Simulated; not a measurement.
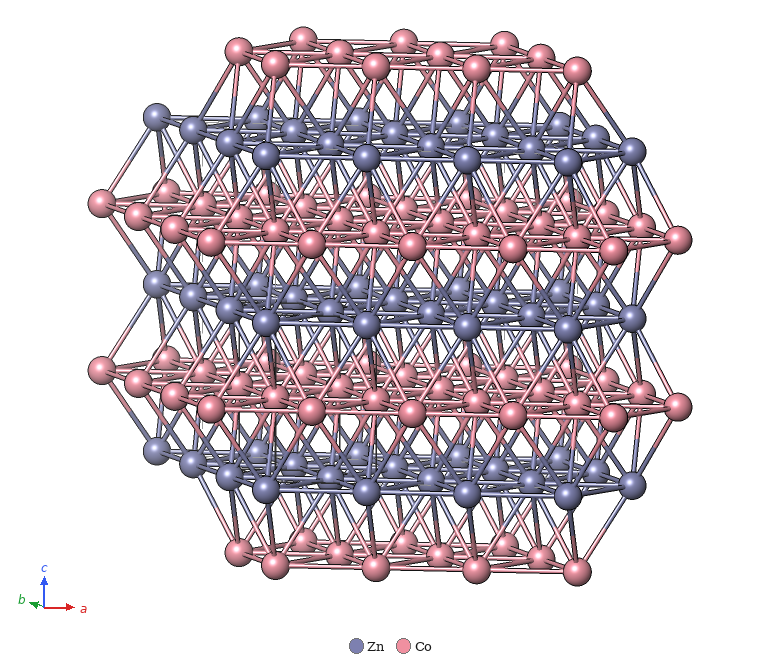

ZnCo (space group P-6m2, No. 187): coordinates from a relaxation at fixed volume with DFT r2SCAN, scalar-relativistic, plane waves, PAW.

Bonds are taken as Co–Co below 2.9 Å, Co–Zn below 2.9 Å and Zn–Zn below 2.9 Å; no other contact counts. Atoms with one bond or none are removed and atoms with two bonds are replaced by edges, until no such atom is left.

**What kind of net remains, and which atoms are its nodes?**

A uninodal 12-connected, three-periodic net: Zn and Co are 12-connected nodes.

**Which named net is it?**

It is the hcp net, known from hexagonal close packing.

**Is the net interpenetrated?**

It is a single net, without interpenetration.

**Give the first six terms of the coordination sequence (nodes one, two, three … edges away).**

Zn and Co: 12, 44, 96, 170, 264, 380.

**Give the point symbol of each node (shortest cycle at each angle).**

Zn and Co: 3^24.4^33.5^9.

The simplified net, drawn on the atoms' positions. Nodes are coloured by element. Edges to nodes outside the piece are drawn as stubs.

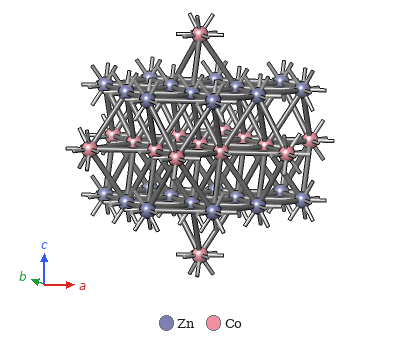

Cost: the r2SCAN fixed-volume relaxation behind this (2 atoms in its input) took 4.1 min (wall time) on one thread of Arm Neoverse V1. Command: `dft run input.yaml --threads 1 --pin off --max-ram 2560MiB --backend cpu --events-out ev --progress --plain --runs-dir out`. The host was shared, so the time is rough. The program was a development build.
